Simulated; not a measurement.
# Single-point calculation of C2H2Se

The run: single-point calculation of C2H2Se. Method and program: RKS PBE0-D4/def2-TZVPP.

The geometry comes from this level: PBE0-D4/def2-TZVP.

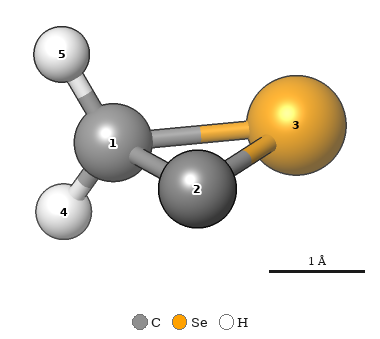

Fig. 1: The structure (ball-and-stick view, seen at a tilt; atoms are numbered from 1 in the order of the input).

**Input**
```yaml
crystal:
  periodic: [false, false, false]
  atoms:
    - {symbol: C, position_ang: [-0.645615, -0.390685, -0.500091]}
    - {symbol: C, position_ang: [0.310562, 0.507127, 0.143622]}
    - {symbol: Se, position_ang: [0.682684, -1.231888, 0.677116]}
    - {symbol: H, position_ang: [-1.672516, -0.401709, -0.140754]}
    - {symbol: H, position_ang: [-0.533969, -0.594749, -1.562929]}
basis:
  gaussian: {orbitals: def2-TZVPP}
hamiltonian: {xc: pbe0, dispersion: d4}
output: {orbitals: {seedname: orbitals}}
```

Launch command:
```bash
dft run in.yaml --threads 2 --pin off --events-out ev --progress --plain --max-ram 4352MiB
```

**The program's output**
```
Functional definition: PBE0
  name "PBE0"
  cite "Adamo & Barone, J. Chem. Phys. 110, 6158 (1999) doi:10.1063/1.478522"
  cite "Perdew, Burke & Ernzerhof, Phys. Rev. Lett. 77, 3865 (1996) doi:10.1103/PhysRevLett.77.3865"
  parent pbe
  parameter a = 0.25
  parameter kappa = 0.804
  parameter beta = 0.06672455060314922
  exchange = (1 - a)*pbe_x(kappa = kappa, mu = beta*pi^2/3) + a*exact_x
  correlation = pbe_c(beta = beta)
890 factors; their error is unknown
mean field evaluation 1: about -67431.5890 eV, gradient 6.6e1 eV
mean field evaluation 2: about -67399.5529 eV, gradient 1.2e2 eV
mean field evaluation 4: about -67442.3913 eV, gradient 9.8e0 eV
mean field evaluation 8: about -67442.6206 eV, gradient 1.7e-1 eV
mean field evaluation 16: about -67443.0307 eV, gradient 1.8e-4 eV
mean field -67443.03068712 eV, -2478.4856632235 hartree, gradient 3.3e-5 eV, S^2 0.000000; 0 other end points of the search recorded, 0 dependent functions left out
reference -67443.03071006 eV, -2478.4856640665 hartree; 24, 24 occupied and 114, 114 virtual orbitals, 890 factors
Total energy: -67443.10468513 eV, -2478.4883826004 hartree
```

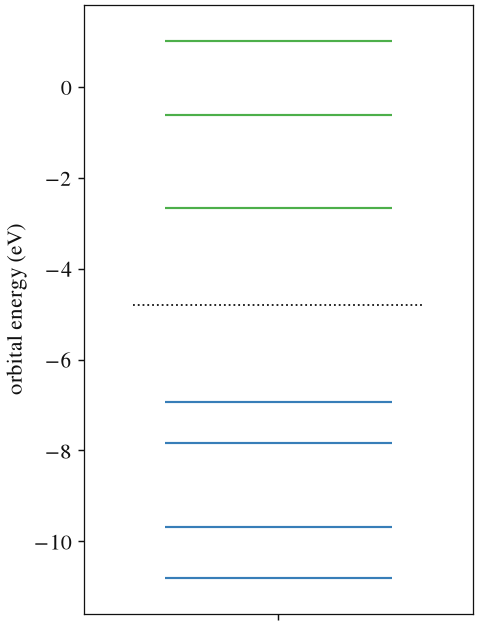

Fig. 2: Orbital energies near the frontier; the dotted line parts filled from empty levels, and levels within 0.02 eV of each other stand side by side. Highest filled −6.94 eV, lowest empty −2.66 eV, 4.28 eV apart.

**Summary**

```tsv
quantity	value
outcome	converged
total energy	−67443.1047 eV
mean-field energy	−67443.0307 eV
dispersion energy	−0.0740 eV
SCF solution under orbital rotations	stable
HOMO	−6.94 eV
LUMO	−2.66 eV
hardware	2 threads of Intel Xeon @ 2.50GHz, 180 GiB of memory available, shared host
wall time	4 s (CPU time 6.1 s)
peak memory	0.27 GiB
```
